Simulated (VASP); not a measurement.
# ZrNi₅: density of states, spin by spin

ZrNi₅, cubic, space group F4̄3m (No. 216); a = 6.623 Å. Calculated in VASP with the r²SCAN+rVV10 functional (9 × 9 × 9 k-points). The cell was relaxed with r²SCAN+rVV10. Zero is the Fermi level. The minority spin is drawn downwards.

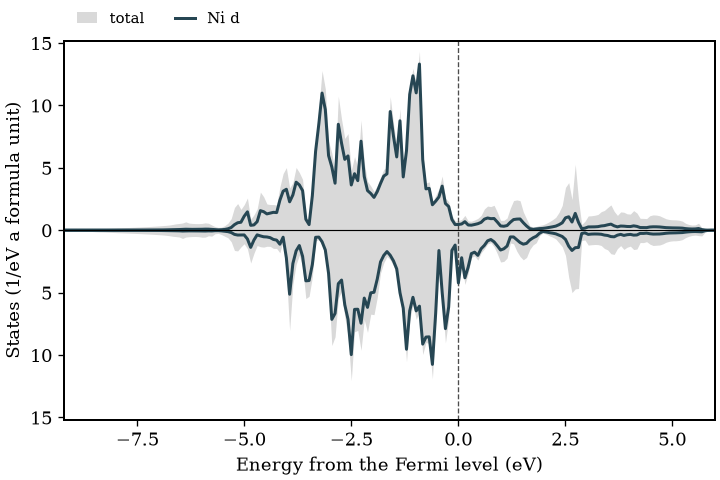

The majority spin holds 1.50 more electrons a formula unit than the minority spin, so the spin moment is 1.50 μB. At the Fermi level the majority spin has 0.76 and the minority spin 4.6 states per eV and formula unit, 6.1 times as many in the minority spin. Centres of the Ni d states: −1.8 eV for the majority spin and −1.3 eV for the minority spin, so exchange splits them by 0.5 eV. r²SCAN tends to exaggerate the moments of weak itinerant magnets. Of the few simple magnetic orders tried, parallel moments have the lowest energy. That alone doesn't make ZrNi₅ a ferromagnet, since spirals and orders with longer periods weren't among them. The curves by orbital count only what lies inside spheres round the atoms.

Measured cost: 2.4 min on 8 MPI ranks of Intel Xeon 6975P-C (Granite Rapids), shared host (VASP, SCF and DOS, r2SCAN+rVV10, spin-polarised, ZrNi5, 6 atoms, k-mesh 9×9×9, cutoff 400 eV).
